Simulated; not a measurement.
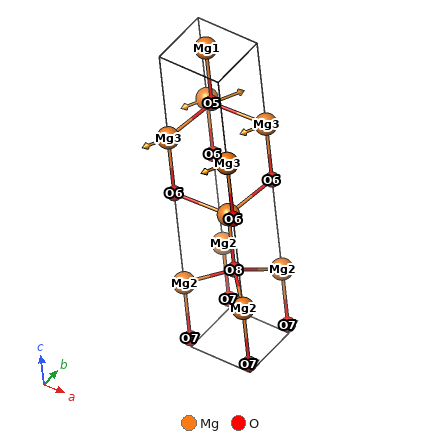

The system is MgO (P6_3mc, No. 186; 8 atoms in the cell); the picture shows the reference structure; orange arrows give the pattern of the mode. 
- The energy is mapped over a normal mode and a strain (zone-centre modes of the 8-atom cell of this scan) (x along [1 0 0], y along [1 2 0], z along [0 0 1] of the conventional cell).
- First axis: amplitude of mode 20 (504 cm⁻¹), largest displacement in the unstrained cell. Second axis: equal normal strain along x, y and z.
- Nothing is relaxed (the pattern is fixed in fractional coordinates).
- The scan uses a 5 × 5 grid.
- Points are written as (first, second).
- All energies are given in meV per cell relative to the lowest grid point.
- Method: DFT PBEsol, scalar-relativistic, plane waves, PAW. Settings: cutoff 520 eV, k-mesh 9×9×4 in the order of the run's cell vectors, gaussian smearing 0.05 eV, no spin polarisation.

Its coordinates:

```
CELL_PARAMETERS angstrom
3.25540 0.00000 0.00000
-1.62770 2.81926 0.00000
0.00000 0.00000 10.41603
ATOMIC_POSITIONS crystal
Mg 0.33333 0.66667 0.96959
Mg 0.00000 0.00000 0.22094
Mg 0.00000 0.00000 0.72094
Mg 0.66667 0.33333 0.46959
O 0.33333 0.66667 0.77992
O 0.00000 0.00000 0.52954
O 0.00000 0.00000 0.02954
O 0.66667 0.33333 0.27992
```

The input of one point:

```yaml
crystal:
  lattice:
    - [3.255403447, 0.0, 0.0]
    - [-1.6277017235, 2.8192620847, 0.0]
    - [0.0, 0.0, 10.4160299547]
  atoms:
    - { symbol: Mg, position: [0.3333333333, 0.6666666667, 0.9695925587] }
    - { symbol: Mg, position: [0.0, 0.0, 0.2209429155] }
    - { symbol: Mg, position: [0.0, 0.0, 0.7209429155] }
    - { symbol: Mg, position: [0.6666666667, 0.3333333333, 0.4695925587] }
    - { symbol: O, position: [0.3333333333, 0.6666666667, 0.7799203897] }
    - { symbol: O, position: [0.0, 0.0, 0.5295423161] }
    - { symbol: O, position: [0.0, 0.0, 0.0295423161] }
    - { symbol: O, position: [0.6666666667, 0.3333333333, 0.2799203897] }
basis:
  ecutwfc: 520.0
kpoints:
  mp_grid: { grid: [9, 9, 4] }
hamiltonian:
  xc: pbesol
  pseudopotentials: { kind: paw, paw: { folder: soft_1 } }
scf:
  occupations: { method: gaussian, width: 0.05 }
output:
  forces: true
  stress: true
  eigenvalues: true
```

Range: amplitude of mode 20 (504 cm⁻¹), largest displacement in the unstrained cell from −0.097 to 0.097 Å; equal normal strain along x, y and z from −2.50 to 2.50 %.

Predict the map.

Answer. The lowest grid point is at (0.000 Å, 0.00 %). No other kind of well shows on this grid. The highest grid point, (−0.097 Å, −2.50 %), lies 393 meV above the lowest. The gap on the k-mesh is 3.5 eV at the lowest point and runs from 3.0 to 3.9 eV over the map.

```csv
"second ↓, first →",−0.097,−0.049,0.000,0.049,0.097
2.50,304,212,186,208,266
1.25,179,78,48,73,138
0.00,145,33,0,27,100
−1.25,212,88,52,82,163
−2.50,393,257,217,250,339
```

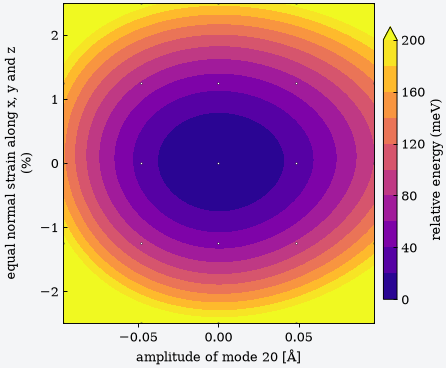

The picture shows filled contours, dots at the grid points, one colour for all values above the top of the scale. Between grid points the surface is interpolated.

Time for the 25 points that were run: 14 min on 2 threads of Arm Neoverse N1 (shared host).
